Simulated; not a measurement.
# The crystal structure of CF₄

CF₄, monoclinic, space group C2/c (No. 15), with a = 8.455 Å, b = 4.290 Å, c = 8.432 Å and β = 120.0°. The picture shows the structure after relaxing cell and atoms with r²SCAN.

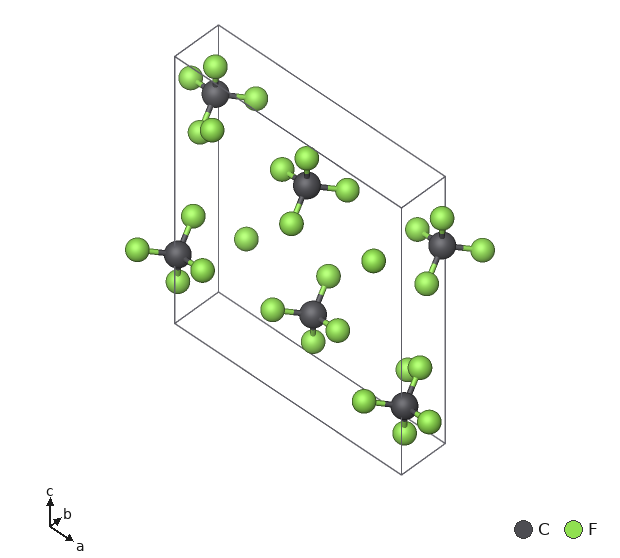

The frame is the conventional cell. Atoms beyond the cell are drawn where they complete the neighbours of those inside.

Each C has four F neighbours, 1.32–1.33 Å away, at the corners of a regular tetrahedron. No two CF₄ tetrahedra have an atom in common. Each F is bound to one C. The bonds drawn end within small groups of atoms, which aren't bound to one another.

The conventional cell holds 4 formula units in 264.9 Å³, which makes a density of 2.21 g/cm³. The structure is taken as given: this run doesn't tell whether it is the form that the compound takes at room conditions.

Run time: 37 s on 4 threads of Intel Xeon Platinum 8488C (Sapphire Rapids), shared host (cell relaxation, r2SCAN, CF4, 10 atoms, k-mesh 7×7×4, cutoff 500 eV).
